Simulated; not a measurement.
# The vacancy V_Y in YF3 (Pnma) at charge 0

How does the lattice of YF3 (Pnma) respond to V_Y at charge 0, and which states lie at the filling edge? The model is a cell of 64 host atoms with 1 Y taken out.

Method: plane-wave PAW DFT, PBEsol; relaxation and single points of a defect supercell.

## Step 1: Set-up

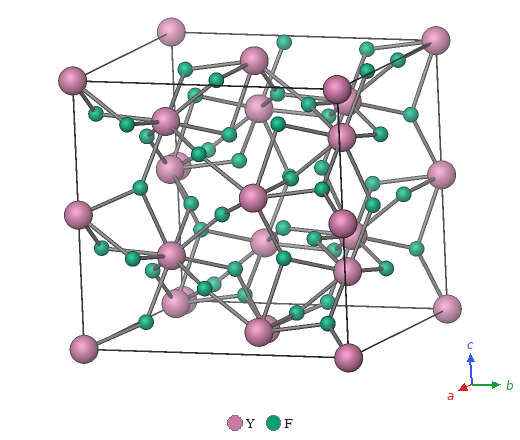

Start, viewed slightly off an axis; yttrium pink, fluorine teal. Bonds to atoms that aren't drawn are left out. Some periodic images of atoms are drawn too.

The cell holds 63 atoms: 15 Y and 48 F. Its edges and angles: a = 9.320 Å, b = 9.320 Å, c = 8.738 Å, α = 90.0°, β = 90.0°, γ = 85.6°. It derives from YF3 (space group Pnma). Nearest the centre at fractional (0.560, 0.690, 0.719): F53 at 2.28 Å, F41 at 2.28 Å, F57 at 2.28 Å, F44 at 2.28 Å, F61 at 2.28 Å, F48 at 2.29 Å, F46 at 2.30 Å, F63 at 2.30 Å.

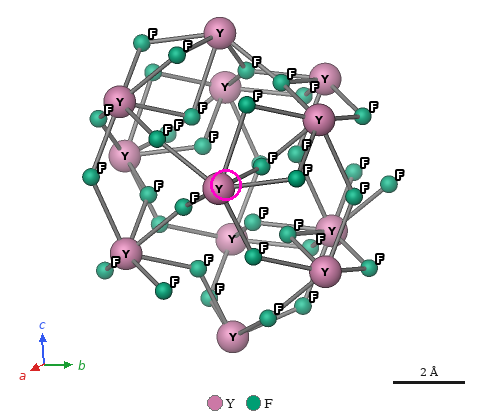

The atoms within 5 Å of the centre. A ring marks the centre wherever it is empty.

Coordinates:

```xyz
63
Lattice="6.3310 6.8394 0.0000 -6.3310 6.8394 0.0000 0.0000 0.0000 8.7381" Properties=species:S:1:pos:R:3 pbc="T T T"
Y    -2.3368    5.1295    4.1010
Y     3.9943    5.1295    4.1010
Y    -0.8287    1.7098    1.9165
Y    -0.8287    8.5492    1.9165
Y     0.8287    5.1295    2.4525
Y     0.8287   11.9689    2.4525
Y    -3.9943    8.5492    0.2680
Y     2.3368    8.5492    0.2680
F     1.0450    2.9878    1.6515
F     1.0450    9.8272    1.6515
F     2.1205    3.8515    3.8360
F     2.1205   10.6909    3.8360
F    -2.1205    7.2712    0.5330
F     4.2105    7.2712    0.5330
F    -1.0450    6.4075    2.7175
F     5.2860    6.4075    2.7175
F    -3.0192    8.5492    2.5753
F     3.3118    8.5492    2.5753
F    -0.1463    5.1295    0.3908
F    -0.1463   11.9689    0.3908
F     0.1463    1.7098    3.9782
F     0.1463    8.5492    3.9782
F    -3.3118    5.1295    1.7937
F     3.0192    5.1295    1.7937
F    -5.2860    7.2712    1.6515
F     1.0450    7.2712    1.6515
F    -4.2105    6.4075    3.8360
F     2.1205    6.4075    3.8360
F    -2.1205    2.9878    0.5330
F    -2.1205    9.8272    0.5330
F    -1.0450    3.8515    2.7175
F    -1.0450   10.6909    2.7175
Y    -2.3368    5.1295    8.4700
Y     3.9943    5.1295    8.4700
Y    -0.8287    1.7098    6.2855
Y     0.8287    5.1295    6.8216
Y     0.8287   11.9689    6.8216
Y    -3.9943    8.5492    4.6370
Y     2.3368    8.5492    4.6370
F     1.0450    2.9878    6.0206
F     1.0450    9.8272    6.0206
F     2.1205    3.8515    8.2051
F     2.1205   10.6909    8.2051
F    -2.1205    7.2712    4.9020
F     4.2105    7.2712    4.9020
F    -1.0450    6.4075    7.0865
F     5.2860    6.4075    7.0865
F    -3.0192    8.5492    6.9444
F     3.3118    8.5492    6.9444
F    -0.1463    5.1295    4.7598
F    -0.1463   11.9689    4.7598
F     0.1463    1.7098    8.3472
F     0.1463    8.5492    8.3472
F    -3.3118    5.1295    6.1627
F     3.0192    5.1295    6.1627
F    -5.2860    7.2712    6.0206
F     1.0450    7.2712    6.0206
F    -4.2105    6.4075    8.2051
F     2.1205    6.4075    8.2051
F    -2.1205    2.9878    4.9020
F    -2.1205    9.8272    4.9020
F    -1.0450    3.8515    7.0865
F    -1.0450   10.6909    7.0865
```

Known beforehand: the electronic dielectric constant, (2.82, 2.74, 2.68), and the static one, (10.04, 9.91, 15.72), from a response run on this crystal (DFPT, PBEsol) at that run's own cell.

The cell's shortest repeat is 8.7 Å.

The total moment is held at 3 μB.

## Step 2: Relaxing the atoms, PBEsol

Each atom starts 0.05 Å or so off its site in a random direction: a symmetric start keeps its symmetry, and would miss off-centre moves and Jahn–Teller distortions. Forces are taken at one point at (¼, ¼, ¼). The moment is locked at 3 μB to get this spin state; other moments, where tried, are runs of their own.

Input file q0_M3.relax/input.yaml:

```yaml
crystal:
  lattice:
    - [6.33103595, 6.83936158, 0.0]
    - [-6.33103595, 6.83936158, 0.0]
    - [0.0, 0.0, 4.36903083]
  atoms:
    - { symbol: "Y", position: [0.19045052, 0.55954948, 0.93865484] }
    - { symbol: "Y", position: [0.69045052, 0.05954948, 0.93865484] }
    - { symbol: "Y", position: [0.05954948, 0.19045052, 0.43865484] }
    - { symbol: "Y", position: [0.55954948, 0.69045052, 0.43865484] }
    - { symbol: "Y", position: [0.44045052, 0.30954948, 0.56134516] }
    - { symbol: "Y", position: [0.94045052, 0.80954948, 0.56134516] }
    - { symbol: "Y", position: [0.30954948, 0.94045052, 0.06134516] }
    - { symbol: "Y", position: [0.80954948, 0.44045052, 0.06134516] }
    - { symbol: F, position: [0.30095837, 0.13589913, 0.3780092] }
    - { symbol: F, position: [0.80095837, 0.63589913, 0.3780092] }
    - { symbol: F, position: [0.44904163, 0.11410087, 0.8780092] }
    - { symbol: F, position: [0.94904163, 0.61410087, 0.8780092] }
    - { symbol: F, position: [0.36410087, 0.69904163, 0.1219908] }
    - { symbol: F, position: [0.86410087, 0.19904163, 0.1219908] }
    - { symbol: F, position: [0.38589913, 0.55095837, 0.6219908] }
    - { symbol: F, position: [0.88589913, 0.05095837, 0.6219908] }
    - { symbol: F, position: [0.38655222, 0.86344778, 0.58945129] }
    - { symbol: F, position: [0.88655222, 0.36344778, 0.58945129] }
    - { symbol: F, position: [0.36344778, 0.38655222, 0.08945129] }
    - { symbol: F, position: [0.86344778, 0.88655222, 0.08945129] }
    - { symbol: F, position: [0.13655222, 0.11344778, 0.91054871] }
    - { symbol: F, position: [0.63655222, 0.61344778, 0.91054871] }
    - { symbol: F, position: [0.11344778, 0.63655222, 0.41054871] }
    - { symbol: F, position: [0.61344778, 0.13655222, 0.41054871] }
    - { symbol: F, position: [0.11410087, 0.94904163, 0.3780092] }
    - { symbol: F, position: [0.61410087, 0.44904163, 0.3780092] }
    - { symbol: F, position: [0.13589913, 0.80095837, 0.8780092] }
    - { symbol: F, position: [0.63589913, 0.30095837, 0.8780092] }
    - { symbol: F, position: [0.05095837, 0.38589913, 0.1219908] }
    - { symbol: F, position: [0.55095837, 0.88589913, 0.1219908] }
    - { symbol: F, position: [0.19904163, 0.36410087, 0.6219908] }
    - { symbol: F, position: [0.69904163, 0.86410087, 0.6219908] }
  supercell: [1, 1, 2]
  defects: [{ vacancy: 35 }]
basis:
  ecutwfc: 420
  xc_grid: 2
hamiltonian:
  xc: pbesol
kpoints:
  mp_grid: { grid: [1, 1, 1], shift: [0.25, 0.25, 0.25] }
magnetization:
  spin_polarized: true
  initial_magnetization: 3
  spin_locking: { lock_magnetization: hard }
scf:
  occupations: { method: fixed }
  max_iter: 100
output:
  forces: true
  charged_corrections: { epsilon: [2.82, 2.74, 2.68], static_epsilon: [10.04, 9.91, 15.72] }
relax:
  f_tol: 0.02
  max_steps: 80
  random_displacement: { amplitude: 0.05, seed: 773 }
checkpoint:
  write: "../q0_M3.relax.run"
  compress: false
  write_wavefunctions: true
  write_every: 100000
```

The run is started by

```bash
$ dft run input.yaml --threads 8 --pin off --max-ram 14131MiB --backend cpu --events-out ev --progress --plain --runs-dir out
```

Numbers of over 12 decimals in the logs are rounded to 6 here.

The program printed:

```text
[... repeated set-up lines and file paths are left out, and long positions are rounded to six places ...]
Engine: dft, aarch64-unknown-linux-gnu
Pseudopotentials: kind: paw
Pseudopotential: Y, paw, valence charge 11, recommended cutoff 420 eV (normal), Y.paw
Pseudopotential: F, paw, valence charge 7, recommended cutoff 420 eV (normal), F.paw
Functional definition: PBEsol
  exchange = pbesol_x
  correlation = pbesol_c
Crystal: 63 atoms, lattice volume = 756.720 Å³
Basis set: ecut = 420 eV, 14795 PW (Γ), exchange–correlation on 128×128×120 points (8 copies of the dense FFT grid, shifted against one another)
Bands: 315, of which v1, the nominal top of the filled ones, is band 251 counted from 1 (250 counted from 0)
Symmetry: 1 space group operations
k-points: 1
Non-local potential: Y, projectors of the file, l = 0: 3, l = 1: 2, l = 2: 2, l = 3: 1
Non-local potential: F, projectors of the file, l = 0: 2, l = 1: 2, l = 2: 1
PAW form: soft (Blöchl's): semilocal exchange-correlation on the pseudo side does not see the compensation charge
PAW frozen core: Y, regenerated for the run's functional, and the local potential with it (the file was generated under x = pbe(κ = 0.804, μ = 0.219515), c = pbe(β = 0.066725))
PAW frozen core: F, regenerated for the run's functional, and the local potential with it (the file was generated under x = pbe(κ = 0.804, μ = 0.219515), c = pbe(β = 0.066725))
PAW one-centre angular grid: Y, 590 points (default); XC on 64 Gauss nodes
PAW one-centre angular grid: F, 110 points (default); XC on 64 Gauss nodes
Initial density: superposition of atomic densities (chi_scale 0.1, normalization cell, long waves kept (reshape's long-wave potential 0.59 eV rms))
Starting moments: Σ|m| = 3 μB on 63 of 63 sites
Initial wavefunctions: pseudopotential atomic-orbital guess
Functional: x = pbesol(κ = 0.804, μ = 0.123457), c = pbesol(β = 0.046)
SCF iter   1: F=—  HF=-95489.047151 eV  |F-HF|=—  |Δ(HF+E_count)|=         —  Δρ=7.08e-2 (↑5.43e-2 ↓7.08e-2)  dr2=1.27e2  dr2_m=2.51e0  M=3.000 μB ∫|m|=3.207 μB  β_m=0.30  ethr=3.10e-3  ⟨swp⟩=5.0  Hψ=1838  notcnv=0  defer=118
preconditioner: auto → Resta (q_TF=auto, 2.547 Å⁻¹)  ε∞=4.5  [insulator: Δε(μ)=0.071 eV  Ē_g=15.763 eV  n_scr=218 (ndim 8)  ℏωp=29.3 eV  f_vac=0.009  ε∞_Penn≈4.5]
spin=Collinear: Resta preconditioning applied to the charge; magnetization (m = ρ↑ − ρ↓) channel mixes plain (no charge-response kernel on spin).
SCF iter   2: F=—  HF=-95466.743250 eV  |F-HF|=—  |Δ(HF+E_count)|=    2.23e1  Δρ=4.34e-2 (↑2.29e-2 ↓4.34e-2)  dr2=3.41e1  dr2_m=2.41e0  M=3.000 μB ∫|m|=3.226 μB  β_m=0.36  ethr=3.10e-3  ⟨swp⟩=3.0  Hψ=1028  notcnv=0  defer=118
SCF iter   3: F=—  HF=-95463.503003 eV  |F-HF|=—  |Δ(HF+E_count)|=    3.24e0  Δρ=5.08e-2 (↑1.56e-2 ↓5.08e-2)  dr2=3.08e1  dr2_m=3.55e0  M=3.000 μB ∫|m|=3.288 μB  β_m=0.33  ethr=3.10e-3  ⟨swp⟩=3.0  Hψ=978  notcnv=0  defer=122
[...]
SCF iter   7: F=—  HF=-95458.757994 eV  |F-HF|=—  |Δ(HF+E_count)|=    1.42e0  Δρ=3.16e-2 (↑4.39e-3 ↓3.16e-2)  dr2=9.83e0  dr2_m=1.57e0  M=3.000 μB ∫|m|=3.292 μB  β_m=0.22  ethr=2.67e-3  ⟨swp⟩=1.5  Hψ=675  notcnv=0  defer=123
SCF iter   8: F=—  HF=-95458.489722 eV  |F-HF|=—  |Δ(HF+E_count)|=   2.68e-1  Δρ=2.47e-2 (↑3.78e-3 ↓2.47e-2)  dr2=5.67e0  dr2_m=9.49e-1  M=3.000 μB ∫|m|=3.270 μB  β_m=0.25  ethr=1.96e-3  ⟨swp⟩=1.5  Hψ=593  notcnv=0  defer=122
SCF iter   9: F=—  HF=-95458.240490 eV  |F-HF|=—  |Δ(HF+E_count)|=   2.49e-1  Δρ=1.36e-2 (↑3.10e-3 ↓1.36e-2)  dr2=1.35e0  dr2_m=3.01e-1  M=3.000 μB ∫|m|=3.229 μB  β_m=0.29  ethr=1.13e-3  ⟨swp⟩=1.5  Hψ=517  notcnv=0  defer=120
SCF iter  10: F=—  HF=-95458.368887 eV  |F-HF|=—  |Δ(HF+E_count)|=   1.28e-1  Δρ=2.24e-2 (↑2.67e-3 ↓2.24e-2)  dr2=4.03e0  dr2_m=8.05e-1  M=3.000 μB ∫|m|=3.267 μB  β_m=0.22  ethr=2.70e-4  ⟨swp⟩=2.5  Hψ=542  notcnv=0  defer=124  recentre
[...]
SCF iter  91: F=—  HF=-95458.240099 eV  |F-HF|=—  |Δ(HF+E_count)|=   4.23e-8  Δρ=1.08e-3 (↑1.92e-5 ↓1.08e-3)  dr2=6.25e-3  dr2_m=2.03e-3  M=3.000 μB ∫|m|=3.236 μB  β_m=0.01  ethr=4.44e-7  ⟨swp⟩=1.0  Hψ=514  notcnv=0  defer=117
SCF iter  92: F=—  HF=-95458.240098 eV  |F-HF|=—  |Δ(HF+E_count)|=   1.37e-6  Δρ=1.40e-3 (↑1.89e-5 ↓1.40e-3)  dr2=1.06e-2  dr2_m=3.42e-3  M=3.000 μB ∫|m|=3.237 μB  β_m=0.03  ethr=4.44e-7  ⟨swp⟩=1.0  Hψ=514  notcnv=0  defer=117
SCF iter  93: F=—  HF=-95458.240169 eV  |F-HF|=—  |Δ(HF+E_count)|=   7.14e-5  Δρ=1.15e-2 (↑1.86e-5 ↓1.15e-2)  dr2=9.48e-1  dr2_m=2.30e-1  M=3.000 μB ∫|m|=3.244 μB  β_m=0.01  ethr=4.44e-7  ⟨swp⟩=1.0  Hψ=514  notcnv=0  defer=117  recentre
SCF iter  94: F=—  HF=-95458.240096 eV  |F-HF|=—  |Δ(HF+E_count)|=   7.32e-5  Δρ=1.40e-3 (↑1.83e-5 ↓1.40e-3)  dr2=1.07e-2  dr2_m=3.44e-3  M=3.000 μB ∫|m|=3.237 μB  β_m=0.01  ethr=4.44e-7  ⟨swp⟩=1.0  Hψ=514  notcnv=0  defer=117
SCF iter  95: F=—  HF=-95458.240097 eV  |F-HF|=—  |Δ(HF+E_count)|=   8.79e-7  Δρ=3.84e-3 (↑1.87e-5 ↓3.84e-3)  dr2=1.04e-1  dr2_m=2.56e-2  M=3.000 μB ∫|m|=3.235 μB  β_m=0.01  ethr=4.44e-7  ⟨swp⟩=1.0  Hψ=514  notcnv=0  defer=117  recentre
SCF iter  96: F=—  HF=-95458.240093 eV  |F-HF|=—  |Δ(HF+E_count)|=   4.18e-6  Δρ=2.11e-3 (↑1.86e-5 ↓2.11e-3)  dr2=2.69e-2  dr2_m=7.74e-3  M=3.000 μB ∫|m|=3.238 μB  β_m=0.00  ethr=4.44e-7  ⟨swp⟩=1.0  Hψ=514  notcnv=0  defer=117
SCF iter  97: F=—  HF=-95458.240096 eV  |F-HF|=—  |Δ(HF+E_count)|=   3.63e-6  Δρ=8.10e-3 (↑1.97e-5 ↓8.10e-3)  dr2=3.57e-1  dr2_m=1.14e-1  M=3.000 μB ∫|m|=3.232 μB  β_m=0.00  ethr=4.44e-7  ⟨swp⟩=1.0  Hψ=514  notcnv=0  defer=117  recentre
SCF iter  98: F=—  HF=-95458.240095 eV  |F-HF|=—  |Δ(HF+E_count)|=   1.51e-6  Δρ=7.11e-3 (↑1.95e-5 ↓7.11e-3)  dr2=3.01e-1  dr2_m=8.76e-2  M=3.000 μB ∫|m|=3.233 μB  β_m=0.00  ethr=4.44e-7  ⟨swp⟩=1.0  Hψ=1152  notcnv=0
SCF iter  99: F=—  HF=-95458.240139 eV  |F-HF|=—  |Δ(HF+E_count)|=   4.41e-5  Δρ=1.17e-2 (↑2.08e-5 ↓1.17e-2)  dr2=9.35e-1  dr2_m=2.37e-1  M=3.000 μB ∫|m|=3.241 μB  β_m=0.00  ethr=4.44e-7  ⟨swp⟩=1.0  Hψ=1152  notcnv=0  recentre
SCF iter 100: F=—  HF=-95458.240089 eV  |F-HF|=—  |Δ(HF+E_count)|=   4.99e-5  Δρ=1.88e-3 (↑1.84e-5 ↓1.88e-3)  dr2=2.18e-2  dr2_m=6.12e-3  M=3.000 μB ∫|m|=3.237 μB  β_m=0.00  ethr=4.44e-7  ⟨swp⟩=1.0  Hψ=1152  notcnv=0
Error: did not converge after 100 iterations: dr2 = 2.18e-2 (threshold 1.00e-5), under the density mixer `msr1`, which `scf.mixing.algorithm: auto` chose by the deck's other keys (a typed `msr1` with `scf.mixing.negative_modes: turned` turns such directions [...]
```

Run time: 82 s. Hardware: 8 threads of Arm Neoverse V1, shared host; peak memory 2.3 GiB.

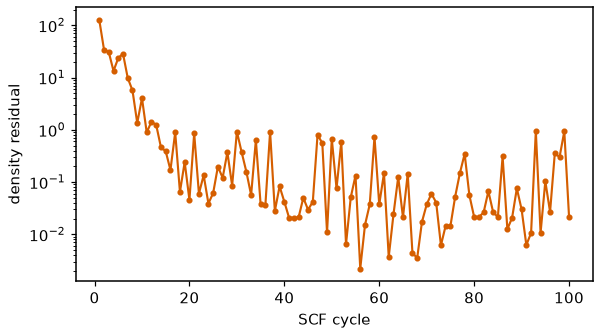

Residual by cycle in this run.

The run stopped without converging, so none of its numbers is a property of the system.

After 100 cycles the residual stands at 0.022, against 0.075 at cycle 51 and a least value of 0.0022. The cap of 100 cycles in the input ended the loop.

The program's message: “Error: did not converge after 100 iterations: dr2 = 2.18e-2 (threshold 1.00e-5), under the density mixer `msr1`, which `scf.mixing.algorithm: auto` chose by the deck's other keys (a typed `msr1` with …”

[end of part 1 of 3]

[Logs are printed without paths, hosts, clocks, repeated set-up lines and the standing remarks that a program may print on its own settings, such as how far it seeks lower states.]

[Hosts, paths, dates, database ids (printed as entryN), source tags and the programs' standing remarks are cut or masked in the printed files.]

[A defect's name tells the site on which it was built; relaxed atoms can leave that site.]

[For some hosts the program warned that the k-mesh of the response run may be too coarse for force constants and the static dielectric constant; such warnings are not shown here.]
